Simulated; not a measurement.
# Atoms in Li₃Bi

Li₃Bi, cubic, space group Fm3̄m (No. 225), a = 6.652 Å. The picture shows the structure after relaxing cell and atoms with PBEsol.

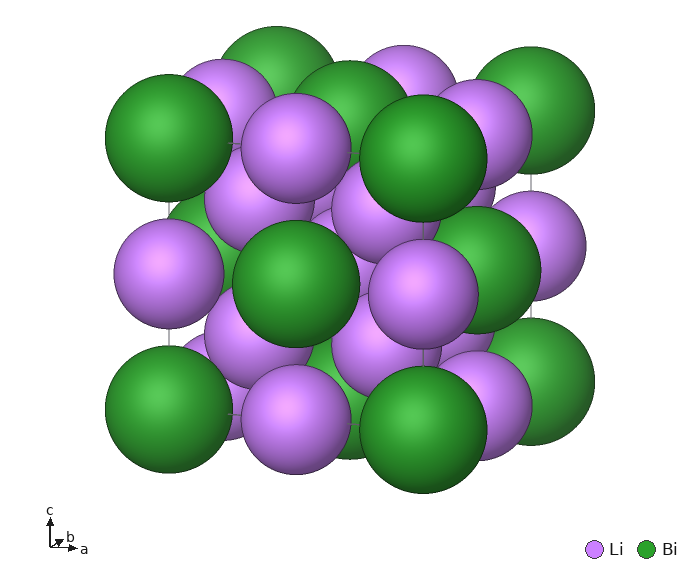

Balls are drawn so that nearest neighbours touch.

Of the 12 Li atoms in the cell, 8 have four Bi and four Li neighbours, 2.88 Å away, at the corners of a regular cube. The other 4 have eight Li and six Bi neighbours, eight at 2.88 Å and six at 3.33 Å. Around each Bi lie eight Li, at the corners of a regular cube, 2.88 Å away.

The conventional cell holds 4 formula units in 294.4 Å³, which makes a density of 5.19 g/cm³. Whether Li₃Bi takes this structure at room conditions isn't tested here.

Cost of the run (cell relaxation, PBEsol, Li3Bi, 4 atoms, k-mesh 7×7×7, cutoff 420 eV): 6.5 s of wall time on 1 thread of Arm Neoverse V2, shared host.
